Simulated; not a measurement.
# Travelling and decaying states in CSO

CSO, trigonal, space group R3m (No. 160), a = 6.588 Å and c = 6.071 Å. The states were computed for this cell by PBE. Shown are waves along the normal of the (110) plane, without any component across it: on the right those that travel, on the left how fast the others decay. Energies count from the highest filled level.

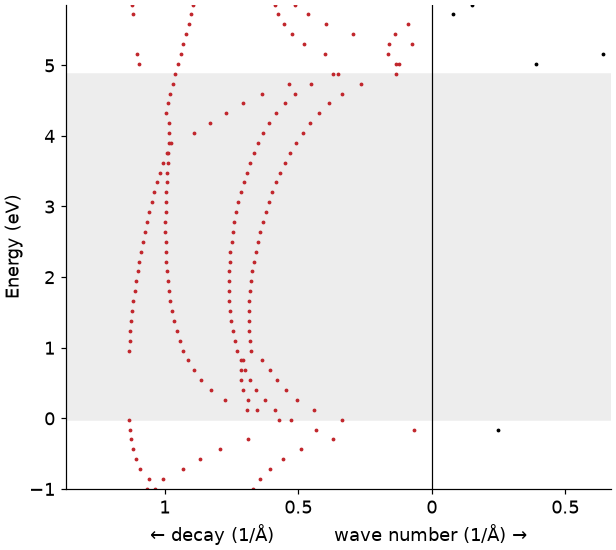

In the shaded range no wave travels along this direction; there every state dies off. The slowest one falls off by a factor e over 1.5 Å where it decays the fastest, 1.4 eV above the lower edge of that range. The chance to tunnel goes with the square of the amplitude: a layer 1.5 nm thick passes of the order of exp(−2 × 0.69 × 15) = 1 × 10⁻⁹ of the waves at that energy. PBE makes the gap too small as a rule, and with it the decay. The run says nothing on whether this crystal structure is the stable one.

Cost of the run (SCF and transmission, PBE, CSO, 3 atoms, k-mesh 7×7×7, cutoff 420 eV): 54 s of wall time on 2 threads of Arm Neoverse N1, shared host.
